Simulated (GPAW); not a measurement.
System: In₂Au₃, space group P-3m1 (No. 164).

The given structure:
```yaml
crystal:
  lattice:
    - [4.62021, 0.00000, 0.00000]
    - [-2.31010, 4.00122, 0.00000]
    - [0.00000, 0.00000, 5.74620]
  atoms:
    - { symbol: Au, position: [0.00000, 0.00000, 0.00000] }
    - { symbol: Au, position: [0.33333, 0.66667, 0.19346] }
    - { symbol: Au, position: [0.66667, 0.33333, 0.80654] }
    - { symbol: In, position: [0.33333, 0.66667, 0.67833] }
    - { symbol: In, position: [0.66667, 0.33333, 0.32167] }
```

Method: PAW DFT in plane waves, on a grid or in atomic orbitals, no spin polarisation; energies at scaled volumes of the given cell, shape and fractions fixed, counted from the fit's minimum, third-order Birch-Murnaghan fit (GPAW 26.7.0). Level: LDA.

| setting | value |
| --- | --- |
| k mesh | 5×5×3 |
| occupations | Fermi–Dirac |
| smearing width | 0.05 eV |
| potentials | GPAW PAW data sets (gpaw data 1.2.1) |
| wave cutoff | 600 eV |
| program settings | basis pw |

Predict the energy and pressure against volume. The volume takes the values 19.97, 20.40, 20.82, 21.25, 21.67, 22.10, 22.52 Å³/atom.

A third-order Birch–Murnaghan fit gives V0 = 20.27 Å³/atom, B0 = 117 GPa and B′ = 6.2. The energy is 1.64 meV/atom at volume 19.97 Å³/atom and 71.01 meV/atom at 22.52 Å³/atom; the lowest computed point is at volume 20.40 Å³/atom (0.29 meV/atom). The pressure falls from 1.73 GPa at volume 19.97 Å³/atom to −8.94 GPa at 22.52 Å³/atom, and changes sign near 20.26 Å³/atom.

```csv
volume (Å³/atom),energy (meV/atom),pressure (GPa)
19.97,1.64,1.73
20.40,0.29,-0.79
20.82,5.17,-2.96
21.25,15.40,-4.82
21.67,30.21,-6.42
22.10,48.93,-7.78
22.52,71.01,-8.94
```

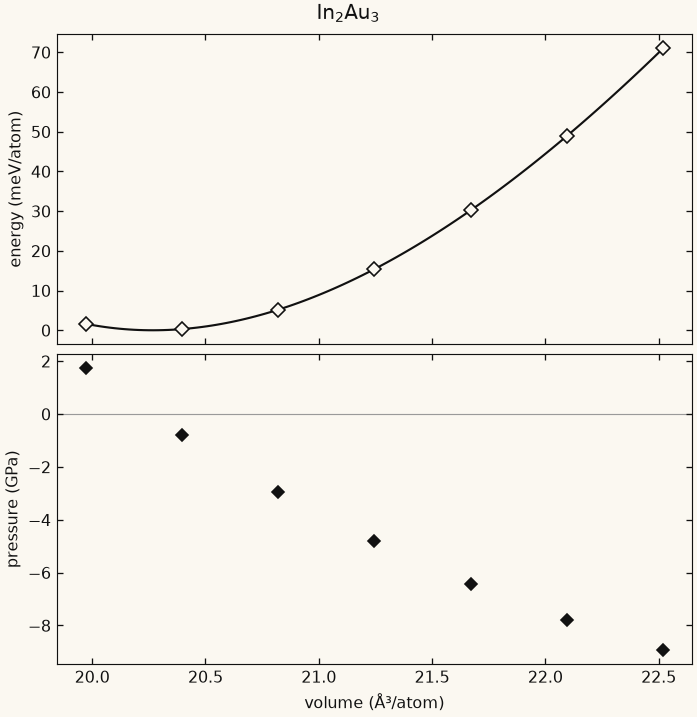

Note: coarse k mesh; spin-orbit coupling left out, heavy elements; shape and atomic fractions are frozen while scaling, which makes layered, chain and framework solids too stiff.

The LDA equation of state behind this (5 atoms in its input) took 4.9 min of wall time on one thread of Arm Neoverse V2. The host was shared with other jobs, which can slow a run.
